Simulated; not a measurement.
# C (Fd-3m): V_C-H, q = −1

Wanted: the geometry of V_C-H at charge −1 in C (Fd-3m), and the states that it brings. We take a cell of 128 host atoms with 1 C taken out and 1 H put in.

Program: an electronic-structure code. Level of theory: plane-wave PAW DFT, PBEsol; relaxation and single points of a defect supercell at fixed charge in a uniform background. Results are calculated unless marked as measured.

### 1. The structure

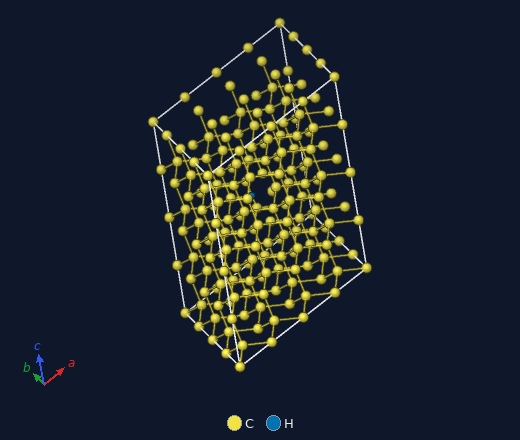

The starting structure, seen slightly off an axis (carbon yellow, hydrogen blue). Bonds to atoms that aren't drawn are left out. Some periodic images of atoms are drawn too.

The cell holds 128 atoms: 127 C and 1 H. Cell: a = 10.052 Å, b = 10.052 Å, c = 10.052 Å, α = 60.0°, β = 60.0°, γ = 60.0°. It derives from C (space group Fd-3m). Nearest the centre at fractional (0.500, 0.500, 0.500): H128 at 0.44 Å, C85 at 1.54 Å, C54 at 1.54 Å, C84 at 1.54 Å, C78 at 1.54 Å, C53 at 2.51 Å, C55 at 2.51 Å, C83 at 2.51 Å. The cell carries charge −1.

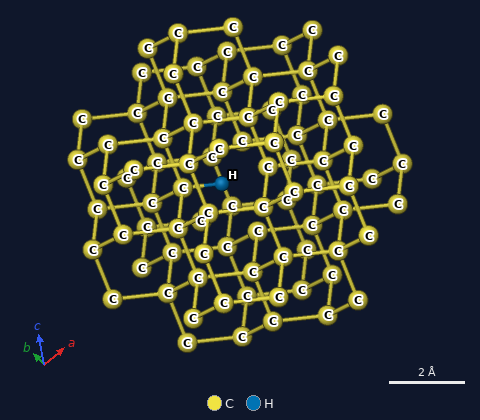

The atoms within 5 Å of the centre.

The host's dielectric constants go in as inputs: 5.87 for the electrons alone, 5.87 with the ions, from a response run on this crystal (DFPT, PBEsol) at that run's own cell.

The cell's shortest repeat is 10.1 Å.

The total moment is held at 2 μB.

### 2. Geometry, PBEsol

Each atom starts 0.05 Å or so off its site in a random direction: a symmetric start keeps its symmetry, and would miss off-centre moves and Jahn–Teller distortions. Forces are taken at one point at (¼, ¼, ¼). The cell holds 1 electron more than the neutral one, with a uniform background that keeps it neutral on the whole. The moment is locked at 2 μB to get this spin state; other moments, where tried, are runs of their own.

Input file qm1_M2.relax/input.yaml:

```yaml
crystal:
  lattice:
    - [0.0, 7.10752372, 7.10752372]
    - [7.10752372, 0.0, 7.10752372]
    - [7.10752372, 7.10752372, 0.0]
  atoms:
    - { symbol: C, position: [0.0, 0.0, 0.0] }
    - { symbol: C, position: [0.0625, 0.0625, 0.0625] }
[... 19 atom lines left out ...]
    - { symbol: C, position: [0.0625, 0.5625, 0.5625] }
[... 1 atom line left out ...]
    - { symbol: C, position: [0.0625, 0.5625, 0.8125] }
[... 21 atom lines left out ...]
    - { symbol: C, position: [0.3125, 0.3125, 0.5625] }
    - { symbol: C, position: [0.25, 0.25, 0.75] }
    - { symbol: C, position: [0.3125, 0.3125, 0.8125] }
[... 3 atom lines left out ...]
    - { symbol: C, position: [0.3125, 0.5625, 0.3125] }
    - { symbol: C, position: [0.25, 0.5, 0.5] }
    - { symbol: C, position: [0.3125, 0.5625, 0.5625] }
    - { symbol: C, position: [0.25, 0.5, 0.75] }
    - { symbol: C, position: [0.3125, 0.5625, 0.8125] }
[... 2 atom lines left out ...]
    - { symbol: C, position: [0.25, 0.75, 0.25] }
    - { symbol: C, position: [0.3125, 0.8125, 0.3125] }
    - { symbol: C, position: [0.25, 0.75, 0.5] }
    - { symbol: C, position: [0.3125, 0.8125, 0.5625] }
    - { symbol: C, position: [0.25, 0.75, 0.75] }
[... 6 atom lines left out ...]
    - { symbol: C, position: [0.5625, 0.0625, 0.5625] }
[... 1 atom line left out ...]
    - { symbol: C, position: [0.5625, 0.0625, 0.8125] }
[... 3 atom lines left out ...]
    - { symbol: C, position: [0.5625, 0.3125, 0.3125] }
    - { symbol: C, position: [0.5, 0.25, 0.5] }
    - { symbol: C, position: [0.5625, 0.3125, 0.5625] }
    - { symbol: C, position: [0.5, 0.25, 0.75] }
    - { symbol: C, position: [0.5625, 0.3125, 0.8125] }
[... 1 atom line left out ...]
    - { symbol: C, position: [0.5625, 0.5625, 0.0625] }
    - { symbol: C, position: [0.5, 0.5, 0.25] }
    - { symbol: C, position: [0.5625, 0.5625, 0.3125] }
    - { symbol: C, position: [0.5625, 0.5625, 0.5625] }
    - { symbol: C, position: [0.5, 0.5, 0.75] }
    - { symbol: C, position: [0.5625, 0.5625, 0.8125] }
[... 1 atom line left out ...]
    - { symbol: C, position: [0.5625, 0.8125, 0.0625] }
    - { symbol: C, position: [0.5, 0.75, 0.25] }
    - { symbol: C, position: [0.5625, 0.8125, 0.3125] }
    - { symbol: C, position: [0.5, 0.75, 0.5] }
    - { symbol: C, position: [0.5625, 0.8125, 0.5625] }
[... 7 atom lines left out ...]
    - { symbol: C, position: [0.8125, 0.0625, 0.5625] }
[... 4 atom lines left out ...]
    - { symbol: C, position: [0.75, 0.25, 0.25] }
    - { symbol: C, position: [0.8125, 0.3125, 0.3125] }
    - { symbol: C, position: [0.75, 0.25, 0.5] }
    - { symbol: C, position: [0.8125, 0.3125, 0.5625] }
    - { symbol: C, position: [0.75, 0.25, 0.75] }
[... 2 atom lines left out ...]
    - { symbol: C, position: [0.8125, 0.5625, 0.0625] }
    - { symbol: C, position: [0.75, 0.5, 0.25] }
    - { symbol: C, position: [0.8125, 0.5625, 0.3125] }
    - { symbol: C, position: [0.75, 0.5, 0.5] }
[... 5 atom lines left out ...]
    - { symbol: C, position: [0.75, 0.75, 0.25] }
[... 5 atom lines left out ...]
    - { symbol: H, position: [0.446296, 0.517901, 0.517901] }
  host:
    repeats: [4, 4, 4]
    atoms:
      - { symbol: C, position: [0.0, 0.0, 0.0] }
      - { symbol: C, position: [0.25, 0.25, 0.25] }
total_charge: -1
basis:
  ecutwfc: 420
  xc_grid: 2
hamiltonian:
  xc: pbesol
  pseudopotentials: { kind: paw, paw: { folder: soft_1 }, xc_functional: pbe }
kpoints:
  mp_grid: { grid: [1, 1, 1], shift: [0.25, 0.25, 0.25] }
magnetization:
  spin_polarized: true
  initial_magnetization: 2
  spin_locking: { lock_magnetization: hard }
scf:
  occupations: { method: fixed }
  max_iter: 80
output:
  forces: true
  charged_corrections:
    epsilon: 5.87
    static_epsilon: 5.87
    defect_position: [0.5, 0.5, 0.5]
relax:
  f_tol: 0.02
  max_steps: 80
  random_displacement: { amplitude: 0.05, seed: 9201 }
checkpoint:
  write: "../qm1_M2.relax.run"
  compress: false
  write_wavefunctions: true
  write_every: 100000
```

On the command line:

```sh
$ dft run input.yaml --threads 4 --pin off --max-ram 15073MiB --backend cpu --events-out ev --progress --plain --runs-dir out
```

Numbers of over 12 decimals in the logs are rounded to 6 here.

What it wrote:

```text
[... repeated set-up lines and file paths are left out, and long positions are rounded to six places ...]
Engine: dft, aarch64-unknown-linux-gnu
Pseudopotentials: kind: paw
Pseudopotential: C, paw, valence charge 4, recommended cutoff 420 eV (normal), soft_1/C.paw
Pseudopotential: H, paw, valence charge 1, recommended cutoff 420 eV (normal), soft_1/H.paw
Functional definition: PBEsol
  exchange = pbesol_x
  correlation = pbesol_c
Crystal: 128 atoms, lattice volume = 718.100 Å³
Basis set: ecut = 420 eV, 14163 PW (Γ), exchange–correlation on 144×144×144 points (8 copies of the dense FFT grid, shifted against one another)
Bands: 384, of which v1, the nominal top of the filled ones, is band 255 counted from 1 (254 counted from 0)
Symmetry: 1 space group operations
k-points: 1
Non-local potential: C, projectors of the file, l = 0: 2, l = 1: 2, l = 2: 1
Non-local potential: H, projectors of the file, l = 0: 2, l = 1: 1
PAW form: soft (Blöchl's): semilocal exchange-correlation on the pseudo side does not see the compensation charge
PAW frozen core: C, regenerated for the run's functional, and the local potential with it (the file was generated under x = pbe(κ = 0.804, μ = 0.219515), c = pbe(β = 0.066725))
PAW one-centre angular grid: C, 110 points (default); XC on 64 Gauss nodes
PAW one-centre angular grid: H, 110 points (default); XC on 64 Gauss nodes
Initial density: superposition of atomic densities (chi_scale 0.1, normalization cell)
Starting moments: Σ|m| = 2 μB on 128 of 128 sites
Initial wavefunctions: pseudopotential atomic-orbital guess
Functional: x = pbesol(κ = 0.804, μ = 0.123457), c = pbesol(β = 0.046)
SCF iter   1: F=—  HF=-31347.783761 eV  |F-HF|=—  |Δ(HF+E_count)|=         —  Δρ=7.08e-2 (↑7.08e-2 ↓7.02e-2)  dr2=9.86e1  dr2_m=5.51e-1  M=2.000 μB ∫|m|=2.004 μB  β_m=0.30  ethr=3.10e-3  ⟨swp⟩=4.0  Hψ=2602  notcnv=0  defer=240
preconditioner: auto → Resta (q_TF=auto, 2.577 Å⁻¹)  ε∞=4.3  [insulator: Δε(μ)=1.052 eV  Ē_g=17.200 eV  n_scr=180 (ndim 8)  ℏωp=31.3 eV  f_vac=0.000  ε∞_Penn≈4.3]
spin=Collinear: Resta preconditioning applied to the charge; magnetization (m = ρ↑ − ρ↓) channel mixes plain (no charge-response kernel on spin).
SCF iter   2: F=—  HF=-31330.173126 eV  |F-HF|=—  |Δ(HF+E_count)|=    1.76e1  Δρ=5.12e-2 (↑5.12e-2 ↓5.10e-2)  dr2=5.24e1  dr2_m=3.04e-1  M=2.000 μB ∫|m|=2.013 μB  β_m=0.65  ethr=3.10e-3  ⟨swp⟩=3.0  Hψ=1303  notcnv=0  defer=249
SCF iter   3: F=—  HF=-31310.114928 eV  |F-HF|=—  |Δ(HF+E_count)|=    2.01e1  Δρ=3.77e-3 (↑3.77e-3 ↓3.73e-3)  dr2=1.71e-1  dr2_m=7.62e-4  M=2.000 μB ∫|m|=2.135 μB  β_m=0.77  ethr=3.10e-3  ⟨swp⟩=2.5  Hψ=1058  notcnv=0  defer=252
SCF iter   4: F=—  HF=-31310.251173 eV  |F-HF|=—  |Δ(HF+E_count)|=   1.36e-1  Δρ=1.20e-3 (↑1.17e-3 ↓1.20e-3)  dr2=2.09e-2  dr2_m=1.24e-4  M=2.000 μB ∫|m|=2.156 μB  β_m=0.86  ethr=3.34e-5  ⟨swp⟩=3.5  Hψ=1300  notcnv=0  defer=254
SCF iter   5: F=—  HF=-31310.265760 eV  |F-HF|=—  |Δ(HF+E_count)|=   1.46e-2  Δρ=1.95e-4 (↑1.95e-4 ↓1.92e-4)  dr2=9.65e-4  dr2_m=8.81e-6  M=2.000 μB ∫|m|=2.166 μB  β_m=0.82  ethr=4.10e-6  ⟨swp⟩=2.0  Hψ=974  notcnv=0  defer=254
SCF iter   6: F=—  HF=-31310.265125 eV  |F-HF|=—  |Δ(HF+E_count)|=   6.35e-4  Δρ=5.46e-5 (↑4.58e-5 ↓5.46e-5)  dr2=4.38e-5  dr2_m=1.36e-6  M=2.000 μB ∫|m|=2.168 μB  β_m=0.85  ethr=1.89e-7  ⟨swp⟩=2.5  Hψ=1022  notcnv=0  defer=246
SCF iter   7: F=—  HF=-31310.265145 eV  |F-HF|=—  |Δ(HF+E_count)|=   2.01e-5  Δρ=2.16e-5 (↑1.59e-5 ↓2.16e-5)  dr2=9.55e-6  dr2_m=2.93e-7  M=2.000 μB ∫|m|=2.169 μB  β_m=0.78  ethr=1.96e-9  ⟨swp⟩=4.5  Hψ=1868  notcnv=0
SCF iter   8: F=-31310.265145 eV  HF=-31310.265145 eV  |F-HF|=4.48e-8  |Δ(HF+E_count)|=   1.98e-7  Δρ=3.47e-6 (↑3.47e-6 ↓3.37e-6)  dr2=2.12e-7  dr2_m=1.94e-8  M=2.000 μB ∫|m|=2.169 μB  ethr=1.87e-9  ⟨swp⟩=3.5  Hψ=1524  notcnv=0
SCF 1 converged in 8 iterations: F = -31310.265145 eV  dr2 = 2.12e-7
  greatest PAW one-centre occupation: 0.677 electrons in one spin orbital (limit 2), on the C atom at site 77 (counted from 0), in its partial waves of l = 0
relax step   1: F+E_penalty+E_count = -31310.26514537 eV  Δ(F+E_penalty+E_count) = +0.000e0 eV  max|allowed force component| = 4.553e0 eV/Å  Δτ_max = 0.0000 Å  (8 SCF iters, dr2 threshold 1.00e-5 eV, accepted)
[... the SCF cycles and remarks between the steps are left out from here to the last step ...]
relax step   2: F+E_penalty+E_count = -31316.56510708 eV  Δ(F+E_penalty+E_count) = -6.300e0 eV  max|allowed force component| = 1.890e0 eV/Å  Δτ_max = 0.0989 Å  (5 SCF iters, dr2 threshold 1.00e-4 eV, accepted)
relax step   3: F+E_penalty+E_count = -31318.00796348 eV  Δ(F+E_penalty+E_count) = -1.443e0 eV  max|allowed force component| = 3.133e-1 eV/Å  Δτ_max = 0.0416 Å  (5 SCF iters, dr2 threshold 1.00e-4 eV, accepted)
relax step   4: F+E_penalty+E_count = -31318.04354836 eV  Δ(F+E_penalty+E_count) = -3.558e-2 eV  max|allowed force component| = 1.154e-1 eV/Å  Δτ_max = 0.0092 Å  (4 SCF iters, dr2 threshold 6.14e-6 eV, accepted)
relax step   5: F+E_penalty+E_count = -31318.04363510 eV  Δ(F+E_penalty+E_count) = -8.674e-5 eV  max|allowed force component| = 7.328e-2 eV/Å  Δτ_max = 0.0129 Å  (5 SCF iters, dr2 threshold 8.32e-7 eV, accepted)
relax step   6: F+E_penalty+E_count = -31318.04431285 eV  Δ(F+E_penalty+E_count) = -6.778e-4 eV  max|allowed force component| = 1.094e-2 eV/Å  Δτ_max = 0.0087 Å  (4 SCF iters, dr2 threshold 7.28e-7 eV, accepted)
iter 1 solved again at ethr=2.35e-11 eV; its pass at ethr=3.10e-3 eV (dr2=1.20e-7 eV) is discarded
SCF iter   1: F=—  HF=-31318.044313 eV  |F-HF|=—  |Δ(HF+E_count)|=         —  Δρ=3.22e-6 (↑2.70e-6 ↓3.22e-6)  dr2=1.20e-7  dr2_m=7.41e-9  M=2.000 μB ∫|m|=2.204 μB  β_m=0.30  ethr=2.35e-11  ⟨swp⟩=1.0  Hψ=1718  notcnv=0  defer=241
iter 2 did not close the SCF: its close was put off for a magnetic moment that had not settled (scf_convergence_deferred on its scf_iter line)
SCF iter   2: F=-31318.044313 eV  HF=-31318.044313 eV  |F-HF|=5.37e-9  |Δ(HF+E_count)|=   3.42e-9  Δρ=2.26e-6 (↑1.94e-6 ↓2.26e-6)  dr2=5.45e-8  dr2_m=3.79e-9  M=2.000 μB ∫|m|=2.204 μB  β_m=0.61  ethr=1.96e-11  ⟨swp⟩=2.0  Hψ=1532  notcnv=0
SCF iter   3: F=-31318.044313 eV  HF=-31318.044313 eV  |F-HF|=4.37e-10  |Δ(HF+E_count)|=   1.22e-8  Δρ=5.36e-7 (↑4.09e-7 ↓5.36e-7)  dr2=3.10e-9  dr2_m=3.30e-10  M=2.000 μB ∫|m|=2.204 μB  ethr=1.07e-11  ⟨swp⟩=2.0  Hψ=1550  notcnv=0
SCF 7 converged in 3 iterations: F = -31318.044313 eV  dr2 = 3.10e-9
relax step   7: F+E_penalty+E_count = -31318.04431288 eV  Δ(F+E_penalty+E_count) = -2.645e-8 eV  max|allowed force component| = 1.097e-2 eV/Å  Δτ_max = 0.0000 Å  (3 SCF iters, accepted)
NSCF: frozen V_eff on 1 k-points
the band table was solved once a step of the walk had ended and its energy, with any forces and stress, was formed, with the checks that follow a solve (3727 applications of the Hamiltonian). They found nothing against the state; [...]
SCF converged after 3 iterations
Magnetization: 2.0000 μB (256.0000 up, 254.0000 down)
Absolute magnetization: 2.2060 μB (∫|ρ↑−ρ↓|, with the PAW one-centre terms)
Spin contamination: 0.0064 ħ² per cell (⟨S²⟩ above its minimum at these occupations)
Per-site moments (μB) at R_I (Å): [(-0.000125091, 0.634680), (0.00074805, 0.634550), (-0.000131077, 0.634479), [... 125 left out ...]
Free energy (F): -31318.044313 eV
Harris-Foulkes:  -31318.044313 eV  (|F-HF|=4.37e-10)
Internal energy: -31318.044313 eV  (E = F + TS)
E sigma→0 (E₀):  -31318.044313 eV
Fermi energy:    14.972716 (↑ 14.972716, ↓ 14.383786) eV
--- Per-component energies (eV) ---
  E_band       = 2228.545271
  E_kinetic    = 11490.160587
  E_local      = -7137.367102  (includes V_loc(G=0)·N_el)
  E_nonlocal   = 2922.910865
  E_hartree    = 1723.372550
  E_xc         = -6049.456192
  E_vxc        = -7496.082861  (∫ρ·V_xc dr)
  E_paw        = -12206.890316  (= ΣΔE_a)
  E_vpaw       = -997.822889  (= ΣTr[D̂ρ^β])
  E_aug_tail   = 0.001530  (compensation charges beyond the density's cutoff)
  E_ewald      = -22063.455996
  E_core_change = 2.679762  (= ΣΔE_core)
  E_smearing   = -0.000000  (= −TS)
  E_closure    = 0.000000  (closes the sum)
  E_deformation_potential = -21.680979  (in the stress; not in F)
  Σ components = -31318.044313   (vs F -31318.044313, Δ=0.00e0)
--- Forces (eV/Å), atoms counted from 1 ---
  atom   1  C      0.00016719     0.00003333     0.00004803
  atom   2  C     -0.00039366     0.00089447     0.00001766
  [... 50 atoms left out ...]
  atom  53  C     -0.00021220     0.00421884     0.00042247
  atom  54  C     -0.00205108    -0.01096740    -0.00761101
  atom  55  C     -0.00313438     0.00310056    -0.00073037
  [... 5 atoms left out ...]
  atom  61  C     -0.00021760     0.00005036    -0.00398489
  [... 15 atoms left out ...]
  atom  77  C     -0.00097074     0.00069224    -0.00212439
  atom  78  C      0.00227604    -0.00064088     0.00055409
  atom  79  C     -0.00118192     0.00007885    -0.00124444
  [... 4 atoms left out ...]
  atom  84  C     -0.00366538    -0.00458366     0.00187808
  atom  85  C     -0.00172514    -0.00013854    -0.00077549
  [... 42 atoms left out ...]
  atom 128  H      0.00066579     0.00867014     0.00749644
  max |Σ_I F_I| component: 1.74e-5 eV/Å
--- Charged-cell corrections in eV (Makov–Payne, q = -1.000 e, ε = 5.870) ---
  F (periodic)     = -31318.044313  (uncorrected; the corrections below are reported, never added to it)
  E_corr1          = +0.395605  (monopole, q²α_M/2εL)
  F Makov-Payne    = -31317.648708  (F + E_corr1; no measured alignment; for a localised charge, not one spread in a band: unchecked)
  no potential alignment in this run, which stands beside a crystal: run the host's input off dft write-host-input, and read the two finished runs by dft place-levels (neither reads a slab, a wire or a sheet, whose cell leaves a vacuum)
--- Band table (eV) ---
  k-point 0 ↑: bands = ["-8.1955", "-7.3299", "-6.7784", "-6.7777", [... 376 left out ...] "24.3452", "24.3620", "24.3854", "24.3985"]
  k-point 0 ↓: bands = ["-8.1841", "-7.3190", "-6.7698", "-6.7670", [... 376 left out ...] "24.3537", "24.3693", "24.4015", "24.4143"]
--- Relaxed structure (7 steps of the walk, 7 accepted, 0 SCFs on fresh bases) ---
  F+E_penalty+E_count = -31318.04431288 eV   max|allowed force component| = 1.097e-2 eV/Å
  atoms:
    - { symbol: C, position: [-2.3966637592136742e-5, 0.000307, -0.000370] }
    - { symbol: C, position: [0.062525, 0.062910, 0.062230] }
    [... 50 atoms left out ...]
    - { symbol: C, position: [0.246345, 0.501533, 0.500845] }
    - { symbol: C, position: [0.297888, 0.567552, 0.566888] }
    - { symbol: C, position: [0.246479, 0.501437, 0.750732] }
    [... 5 atoms left out ...]
    - { symbol: C, position: [0.246504, 0.751405, 0.500743] }
    [... 15 atoms left out ...]
    - { symbol: C, position: [0.500722, 0.251434, 0.500092] }
    - { symbol: C, position: [0.569654, 0.298463, 0.566144] }
    - { symbol: C, position: [0.500682, 0.251406, 0.747700] }
    [... 4 atoms left out ...]
    - { symbol: C, position: [0.569643, 0.566806, 0.297834] }
    - { symbol: C, position: [0.569628, 0.566161, 0.565478] }
    [... 42 atoms left out ...]
    - { symbol: H, position: [0.429508, 0.523516, 0.522839] }
```

Run time: 2.5 min. Hardware: 4 threads of Arm Neoverse V2, shared host; peak memory 3.2 GiB.

Relaxation path:

```csv
step,energy less that of the first step (eV),largest force component (eV/Å)
1,0.0000,4.5529
2,-6.3000,1.8901
3,-7.7428,0.3133
4,-7.7784,0.1154
5,-7.7785,0.0733
6,-7.7792,0.0109
7,-7.7792,0.0110
```

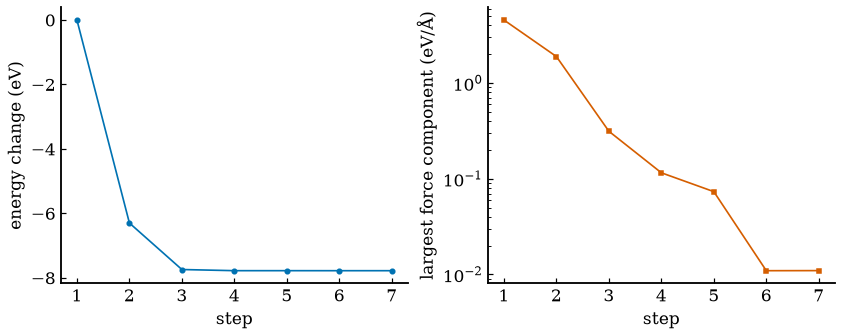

Energy and largest force along the relaxation.

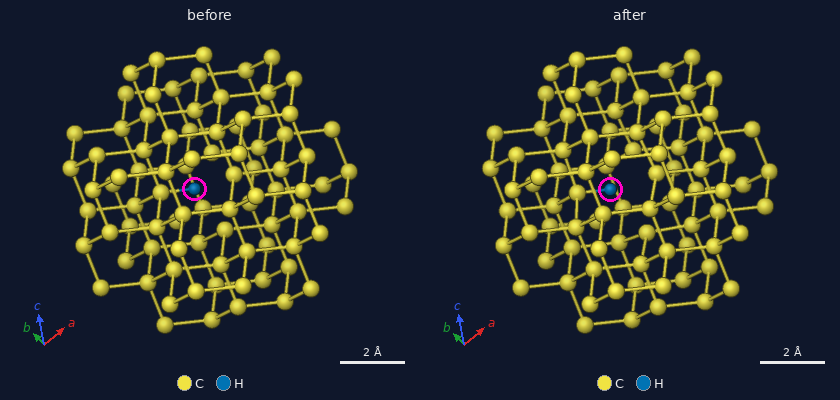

Before and after: the atoms that start within 5 Å of the centre. H128, which moves most, is ringed if it is among them.

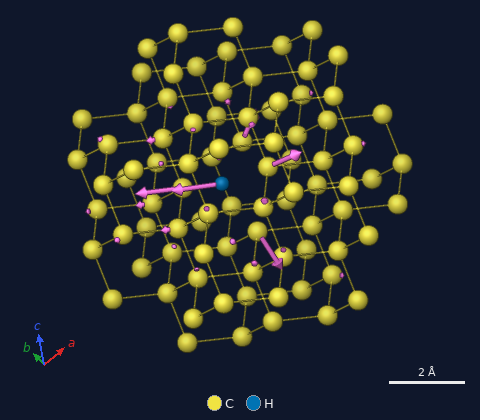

Displacements in the relaxation from the typed sites near the centre, exaggerated, the mean shift taken out; the longest in the cell stands for 0.14 Å.

The atoms that moved most (Å, from the sites as typed, ahead of the random displacement, the mean shift of all atoms taken out):

```csv
atom,dx,dy,dz,length
H128,0.074,-0.081,-0.081,0.137
C78,-0.075,0.080,-0.051,0.120
C84,-0.074,-0.050,0.080,0.120
C54,0.066,-0.070,-0.070,0.119
C85,0.046,0.075,0.075,0.116
C53,0.016,-0.017,-0.017,0.029
C55,0.015,-0.017,-0.016,0.028
C61,0.014,-0.016,-0.017,0.027
```

The largest force component ends at 0.0110 eV/Å, within the tolerance of 0.02 eV/Å. The energy fell by 7.78 eV, counted from the randomly displaced start.

The atoms nearest to the centre after the run:

```csv
atom,distance (Å)
H128,0.579
C85,1.652
C78,1.654
C54,1.659
C84,1.659
C86,2.493
C79,2.494
C77,2.494
C92,2.496
C83,2.498
C90,2.501
C116,2.512
C108,2.512
C114,2.516
C55,2.534
C61,2.538
```

Neighbours of the added atoms: H128: C54 1.08, C84 1.93, C78 1.93 Å.

(Continued in part 2 of 2.)

[Logs are printed without paths, hosts, clocks, repeated set-up lines and the standing remarks that a program may print on its own settings, such as how far it seeks lower states.]

[Hosts, paths, dates, database ids (printed as entryN), source tags and the programs' standing remarks are cut or masked in the printed files.]

[A defect's name tells the site on which it was built; relaxed atoms can leave that site.]

[For some hosts the program warned that the k-mesh of the response run may be too coarse for force constants and the static dielectric constant; such warnings are not shown here.]
